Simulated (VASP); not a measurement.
# Lattice vibrations of CoSi2

Aim: the phonon dispersion and thermal properties of CoSi2. The start is a cell from a database of measured crystal structures.

Main program and level: VASP 6.6.1; LDA, spin-polarised from a ferromagnetic start (one magnetic atom a cell); plane waves and PAW (Co, Si), in the first sound run; inputs show where later runs differ.

The database entry behind the starting cell differs from later determinations by our own check (0.1 to 0.3 % short, probably kX units), so it need not match the best structure at ambient conditions.

## Step 1: Set-up

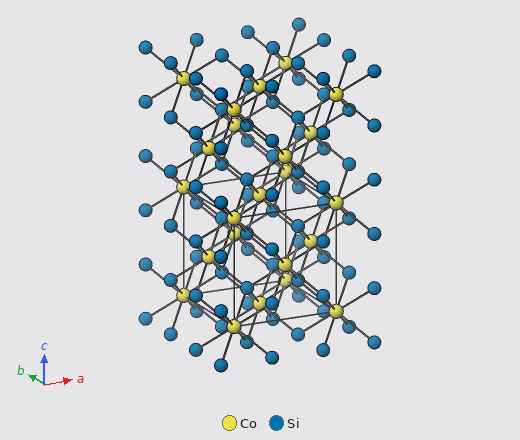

The cell as given, from a free direction (cobalt yellow, silicon blue). 1×1×2 cells are drawn. This picture shows the conventional cell, with its axes. Some periodic images of atoms are drawn too.

## Step 2: Relax the host

Cell and atoms are relaxed first, so that later runs start from this functional's own cell.

Contents of INCAR:

```
SYSTEM = CoSi2
PREC = Accurate
ENCUT = 350
EDIFF = 1E-06
NELM = 120
ISMEAR = 0
SIGMA = 0.05
LREAL = .FALSE.
ALGO = Normal
GGA = CA
NBANDS = 18
ISPIN = 2
MAGMOM = 2 0 0
LASPH = .TRUE.
LMAXMIX = 4
LORBIT = 11
LWAVE = .FALSE.
LCHARG = .FALSE.
KPAR = 4
IBRION = 2
NSW = 40
ISIF = 3
EDIFFG = -0.02
POTIM = 0.4
```

Contents of POSCAR:

```
CoSi2
1.0
    0.0000000000      2.6780000000      2.6780000000
    2.6780000000      0.0000000000      2.6780000000
    2.6780000000      2.6780000000      0.0000000000
Co Si
1 2
Direct
    0.0000000000      0.0000000000      0.0000000000
    0.7500000000      0.7500000000      0.7500000000
    0.2500000000      0.2500000000      0.2500000000
```

Contents of KPOINTS:

```
Automatic mesh
0
Gamma
6 6 6
0 0 0
```

PAW data sets: Co and Si (LDA family, release 64).

Command:

```console
mpirun -np 4 vasp_std
```

The program printed:

```text
[banner, memory and clock lines left out]
running    4 mpi-ranks, on    1 nodes
 distrk:  each k-point on    1 cores,    4 groups
 distr:  one band on    1 cores,    1 groups

 POSCAR found type information on POSCAR CoSi
 POSCAR found :  2 types and       3 ions
 LDA part: xc-table for (Slater(with rela. corr.)+CA(PZ))
 , standard interpolation
 POSCAR, INCAR and KPOINTS ok, starting setup
 FFT: planning ... GRIDC
 FFT: planning ... GRID_SOFT
 FFT: planning ... GRID
 WAVECAR not read
 entering main loop
       N       E                     dE             d eps       ncg     rms          rms(c)
DAV:   1     0.455336624502E+02    0.45534E+02   -0.52352E+03  1184   0.656E+02
DAV:   2    -0.201342691119E+02   -0.65668E+02   -0.58053E+02  1216   0.158E+02
DAV:   3    -0.229180815551E+02   -0.27838E+01   -0.27103E+01  1452   0.360E+01
DAV:   4    -0.229647899419E+02   -0.46708E-01   -0.46649E-01  1354   0.453E+00
DAV:   5    -0.229662378661E+02   -0.14479E-02   -0.14478E-02  1452   0.812E-01    0.160E+01
DAV:   6    -0.268990962023E+02   -0.39329E+01   -0.18199E+01  1220   0.894E+01    0.183E+01
DAV:   7    -0.219325802802E+02    0.49665E+01   -0.88988E+00  1396   0.706E+01    0.342E+00
DAV:   8    -0.219097624559E+02    0.22818E-01   -0.58515E-01  1378   0.442E+00    0.204E+00
DAV:   9    -0.218748110526E+02    0.34951E-01   -0.64545E-02  1414   0.417E+00    0.727E-01
DAV:  10    -0.218741201226E+02    0.69093E-03   -0.31532E-03  1508   0.414E-01    0.311E-01
DAV:  11    -0.218738160808E+02    0.30404E-03   -0.46942E-04  1514   0.346E-01    0.123E-01
DAV:  12    -0.218738220594E+02   -0.59786E-05   -0.74965E-05  1554   0.106E-01    0.420E-02
DAV:  13    -0.218738172774E+02    0.47820E-05   -0.51592E-06  1396   0.213E-02    0.125E-02
DAV:  14    -0.218738177114E+02   -0.43396E-06   -0.45680E-07   676   0.112E-02
   1 F= -.21873818E+02 E0= -.21871787E+02  d E =-.218738E+02  mag=    -0.0004
 curvature:   0.00 expect dE= 0.000E+00 dE for cont linesearch  0.000E+00
 trial: gam= 0.00000 g(F)=  0.243E-44 g(S)=  0.157E+00 ort = 0.000E+00 (trialstep = 0.100E+01)
 search vector abs. value=  0.157E+00
 bond charge predicted
       N       E                     dE             d eps       ncg     rms          rms(c)
DAV:   1    -0.231128454738E+02   -0.12390E+01   -0.98308E+00  1252   0.516E+01    0.108E+01
DAV:   2    -0.260072300515E+02   -0.28944E+01   -0.16081E+01  1238   0.863E+01    0.156E+01
DAV:   3    -0.218973411759E+02    0.41099E+01   -0.74258E+00  1346   0.665E+01    0.190E+00
DAV:   4    -0.219167064824E+02   -0.19365E-01   -0.45869E-01  1238   0.346E+00    0.140E+00
DAV:   5    -0.218975373664E+02    0.19169E-01   -0.29291E-02  1532   0.302E+00    0.553E-01
DAV:   6    -0.218961766283E+02    0.13607E-02   -0.36850E-03  1628   0.746E-01    0.142E-01
DAV:   7    -0.218961989645E+02   -0.22336E-04   -0.15748E-04  1300   0.720E-02    0.757E-02
DAV:   8    -0.218961891235E+02    0.98411E-05   -0.40961E-05  1408   0.114E-01    0.168E-02
DAV:   9    -0.218961891188E+02    0.46839E-08   -0.37271E-06  1276   0.234E-02
   2 F= -.21896189E+02 E0= -.21894279E+02  d E =-.223714E-01  mag=    -0.0000
 trial-energy change:   -0.022371  1 .order   -0.016805   -0.156596    0.122986
 step:   0.5890(harm=  0.5601)  dis= 0.00000  next Energy=   -21.921075 (dE=-0.473E-01)
 bond charge predicted
       N       E                     dE             d eps       ncg     rms          rms(c)
DAV:   1    -0.221283440526E+02   -0.23215E+00   -0.17018E+00  1230   0.219E+01    0.417E+00
DAV:   2    -0.226714422293E+02   -0.54310E+00   -0.31678E+00  1352   0.377E+01    0.722E+00
DAV:   3    -0.219293731253E+02    0.74207E+00   -0.14521E+00  1230   0.248E+01    0.931E-01
DAV:   4    -0.219236924797E+02    0.56806E-02   -0.26928E-02  1198   0.133E+00    0.443E-01
DAV:   5    -0.219215994103E+02    0.20931E-02   -0.18009E-03  1680   0.739E-01    0.986E-02
DAV:   6    -0.219215597911E+02    0.39619E-04   -0.22721E-04  1340   0.100E-01    0.380E-02
DAV:   7    -0.219215594969E+02    0.29414E-06   -0.67960E-06  1334   0.262E-02
   3 F= -.21921559E+02 E0= -.21919593E+02  d E =-.477418E-01  mag=    -0.0000
 curvature:  -0.28 expect dE=-0.419E-05 dE for cont linesearch -0.419E-05
 trial: gam=-0.00970 g(F)=  0.732E-45 g(S)=  0.150E-04 ort = 0.153E-02 (trialstep = 0.918E+00)
 search vector abs. value=  0.154E-08
 reached required accuracy - stopping structural energy minimisation
```

Run time: 8.4 s. Hardware: 4 MPI ranks of Intel Xeon Platinum 8259CL at 2.50GHz (Skylake/Cascade Lake), shared host; peak memory 0.52 GiB.

The logs omit lines about the potential files and the build; timing stands in the text.

From OUTCAR (step 2):

```text
ion  position               nearest neighbor table
   1  0.000  0.000  0.000-   2 2.32   3 2.32   2 2.32   2 2.32   3 2.32   2 2.32   3 2.32   3 2.32

  LATTYP: Found a face centered cubic cell.
 ALAT       =     5.3560000000

 Subroutine GETGRP returns: Found 48 space group operations
 (whereof 48 operations were pure point group operations)

The static configuration has the point symmetry O_h .

 Found     16 irreducible k-points:

   k-points           NKPTS =     16   k-points in BZ     NKDIM =     16   number of bands    NBANDS=     18

   dimension x,y,z NGX =    24 NGY =   24 NGZ =   24
   dimension x,y,z NGXF=    48 NGYF=   48 NGZF=   48

   ENCUT  =  350.0 eV  25.72 Ry    5.07 a.u.   5.78  5.78  5.78*2*pi/ulx,y,z

   NELECT =      17.0000    total number of electrons

 k-points in reciprocal lattice and weights: Automatic mesh
   0.00000000  0.00000000  0.00000000       0.005
   0.16666667  0.00000000  0.00000000       0.037
   0.33333333  0.00000000  0.00000000       0.037
   0.50000000  0.00000000  0.00000000       0.019
   0.16666667  0.16666667  0.00000000       0.028
   0.33333333  0.16666667  0.00000000       0.111
   0.50000000  0.16666667  0.00000000       0.111
  -0.33333333  0.16666667  0.00000000       0.111
  -0.16666667  0.16666667  0.00000000       0.056
[...]
-0.33333333  0.33333333  0.16666667       0.111
  -0.33333333  0.50000000  0.16666667       0.056

 average (electrostatic) potential at core
       1 -77.4723       2 -80.3470       3 -80.3470

 E-fermi :  10.7972

 spin component 1
 k-point     1 :       0.0000    0.0000    0.0000
  band No.  band energies     occupation
    ...
      2       6.3339      1.00000
      3       6.3339      1.00000
      4       6.3339      1.00000
      5       8.5742      1.00000
      6       8.5742      1.00000
      7      11.7673      0.00000
      8      14.1180      0.00000
      9      14.1180      0.00000
     10      14.1180      0.00000
     11      14.2387      0.00000
    ...

 k-point     2 :       0.1667    0.0000    0.0000
  band No.  band energies     occupation
    ...
      2       5.4237      1.00000
      3       6.4798      1.00000
      4       6.4798      1.00000
      5       8.4682      1.00000
      6       8.4682      1.00000
      7      10.8223      0.23894
      8      12.6538      0.00000
      9      12.6538      0.00000
     10      12.7121      0.00000
     11      15.1545      0.00000
    ...

 k-point     3 :       0.3333    0.0000    0.0000
  band No.  band energies     occupation
    ...
      3       6.7449      1.00000
      4       6.7449      1.00000
      5       8.5033      1.00000
      6       8.5033      1.00000
      7       8.9153      1.00000
      8      11.1195      0.00000
      9      11.1195      0.00000
     10      13.4181      0.00000
     11      14.4134      0.00000
     12      14.4134      0.00000
    ...

 k-point     4 :       0.5000    0.0000    0.0000
  band No.  band energies     occupation
    ...
      5       8.3175      1.00000
      6       8.8652      1.00000
      7       8.8652      1.00000
      8      10.1684      1.00000
      9      10.1684      1.00000
     10      13.4206      0.00000
     11      14.2060      0.00000
     12      14.2060      0.00000
     13      15.3322      0.00000
     14      21.2115      0.00000
    ...

 k-point     5 :       0.1667    0.1667    0.0000
  band No.  band energies     occupation
    ...
      2       5.5679      1.00000
      3       6.3812      1.00000
      4       6.3812      1.00000
      5       7.9891      1.00000
      6       8.7215      1.00000
      7      11.3856      0.00000
      8      11.3856      0.00000
      9      12.0649      0.00000
     10      12.0968      0.00000
     11      14.3461      0.00000
    ...

 k-point     6 :       0.3333    0.1667    0.0000
  band No.  band energies     occupation
    ...
      4       6.5521      1.00000
      5       7.4550      1.00000
      6       8.8449      1.00000
      7       9.1729      1.00000
      8      10.2988      1.00000
      9      10.9414      0.00002
     10      12.7480      0.00000
     11      14.9939      0.00000
     12      16.1291      0.00000
     13      16.2619      0.00000
    ...

  Total       -0.0197388     -0.0197388     -0.0197388     -0.0000000      0.0000000     -0.0000000
  in kB       -0.8622023     -0.8622023     -0.8622023     -0.0000000      0.0000000     -0.0000000
  external PRESSURE =      -0.8622023 kB  Pullay stress =       0.0000000 kB

  energy-cutoff  :      350.00
  volume of cell :       36.68
      direct lattice vectors                 reciprocal lattice vectors
     0.000000000  2.637123441  2.637123441    -0.189600529  0.189600529  0.189600529
     2.637123441  0.000000000  2.637123441     0.189600529 -0.189600529  0.189600529
     2.637123441  2.637123441  0.000000000     0.189600529  0.189600529 -0.189600529

 POSITION                                       TOTAL-FORCE (eV/Angst)
 -----------------------------------------------------------------------------------
      0.00000      0.00000      0.00000         0.000000     -0.000000      0.000000
      3.95569      3.95569      3.95569        -0.000000     -0.000000     -0.000000
      1.31856      1.31856      1.31856         0.000000      0.000000      0.000000
 -----------------------------------------------------------------------------------
    total drift:                               -0.000000      0.000000      0.000000

  FREE ENERGIE OF THE ION-ELECTRON SYSTEM (eV)
  ---------------------------------------------------
  free  energy   TOTEN  =       -21.9215594969 eV

  energy  without entropy=      -21.9176263903  energy(sigma->0) =      -21.91959294

 reached required accuracy - stopping structural energy minimisation

 total charge
# of ion       s       p       d       tot
------------------------------------------
    1        0.566   0.773   7.661   9.001
    2        0.723   0.911   0.000   1.634
    3        0.723   0.911   0.000   1.634
--------------------------------------------------
tot          2.012   2.595   7.661  12.268

 magnetization (x)
# of ion       s       p       d       tot
------------------------------------------
    1       -0.000  -0.000  -0.000  -0.000
    2        0.000  -0.000   0.000   0.000
    3        0.000  -0.000   0.000   0.000
--------------------------------------------------
tot          0.000  -0.000  -0.000  -0.000

[... 3 further parts left out ...]
```

CONTCAR:

```
CoSi2
   1.00000000000000
     0.0000000000000000    2.6371234412575562    2.6371234412575562
     2.6371234412575562    0.0000000000000000    2.6371234412575562
     2.6371234412575562    2.6371234412575562    0.0000000000000000
  Co              Si
     1     2
Direct
     0.0000000000000000    0.0000000000000000    0.0000000000000000
     0.7500000000000000    0.7500000000000000    0.7500000000000000
     0.2500000000000000    0.2500000000000000    0.2500000000000000
```

The moments of the start collapse, so the state is non-magnetic; other starts or orders were not tried. The k-mesh is coarse for a metal. The run keeps the 48 symmetry operations of its start, so it cannot find a distortion of lower symmetry.

The steps of the relaxation:

```
step  energy less that of the first step (eV)  largest force (eV/Å)  pressure (GPa)  volume (Å³)
   1                                   0.0000                0.0000           -8.40        38.41
   2                                  -0.0224                0.0000            7.14        35.50
   3                                  -0.0477                0.0000           -0.09        36.68
```

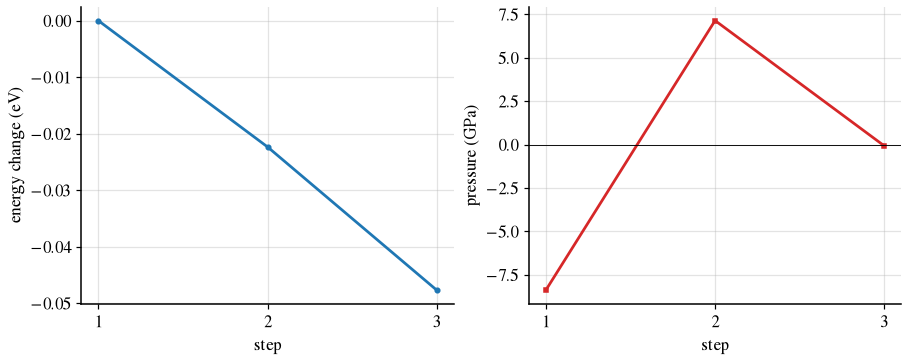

Energy and pressure along the relaxation.

```
conventional cell, symmetrised  before  after  change
                         a (Å)   5.356  5.274  -1.5 %
                         b (Å)   5.356  5.274  -1.5 %
                         c (Å)   5.356  5.274  -1.5 %
              volume (Å³/atom)   12.80  12.23  -4.5 %
```

The relaxed structure:

```cif
data_structure
_symmetry_space_group_name_H-M 'P 1'
_symmetry_Int_Tables_number 1
_cell_length_a 3.7295
_cell_length_b 3.7295
_cell_length_c 3.7295
_cell_angle_alpha 60.000
_cell_angle_beta 60.000
_cell_angle_gamma 60.000
_cell_volume 36.68
loop_
_atom_site_label
_atom_site_type_symbol
_atom_site_fract_x
_atom_site_fract_y
_atom_site_fract_z
_atom_site_occupancy
Co1 Co 0.00000 0.00000 0.00000 1
Si2 Si 0.75000 0.75000 0.75000 1
Si3 Si 0.25000 0.25000 0.25000 1
```

Numbers from this step:

* electronic steps: 30
* electrons: 17
* free energy (TOTEN): -21.92 eV
* energy at zero smearing: -21.92 eV
* Fermi energy: 10.80 eV
* pressure: -0.08622 GPa
* metallic: yes

The spin moment in the PAW sphere vanishes on all atoms.

The run ended after 3 ionic steps, 0.048 eV below its first step, once forces and stress met EDIFFG = -0.02.

[end of part 1 of 3]

[Lines on the potential files, build, host, timing and source positions are cut from VASP's logs without a mark.]

[Logs are printed without paths, hosts, clocks, repeated set-up lines and the standing remarks that a program may print on its own settings, such as how far it seeks lower states.]

[Hosts, paths, dates, database ids (printed as entryN), source tags and the programs' standing remarks are cut or masked in the printed files.]

[Runs that stopped without an error message from VASP are left out.]
